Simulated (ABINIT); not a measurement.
# CsHO: electron bands

CsHO, orthorhombic, space group Cmc2₁ (No. 36); a = 4.322 Å, b = 11.383 Å and c = 4.504 Å. The bands below were computed with LDA in ABINIT (a plane-wave cutoff of 980 eV). Dots are the computed points. Zero is the top of the valence band.

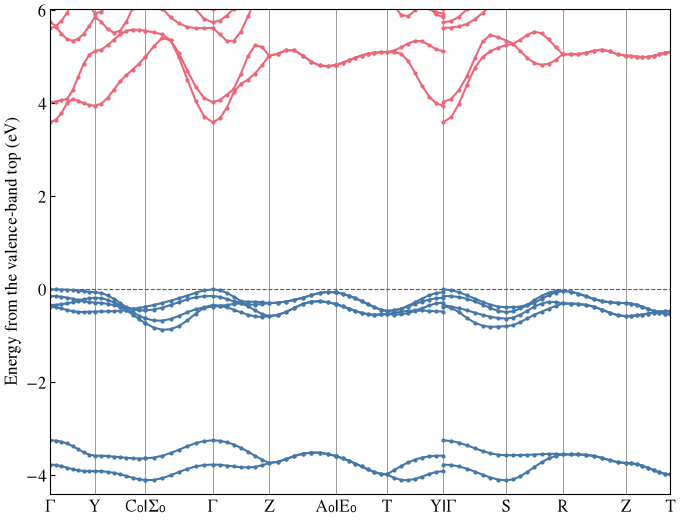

**Where on the path does the valence band peak?** At Γ.

**Where is the bottom of the conduction band?** At Γ.

**Is the gap on this path direct, and how large is it?** Direct, 3.60 eV.

Gaps from LDA tend to fall short of measured ones, often by a third or more. Spin–orbit coupling isn't included. Whether CsHO takes this structure at room conditions isn't tested here.

Wall times in the study that this comes from, which may hold more runs than are used here (ABINIT, LDA, CsHO, 6 atoms, cutoff 36 Ha), all on 4 MPI ranks of Arm Neoverse V1, shared host:

| run | k-mesh | wall time |
| --- | --- | --- |
| SCF | 6×6×4 | 82 s |
| bands | – | 91 s |

Each time is that of one step. Some steps read the files of earlier runs, which need not all be listed here.
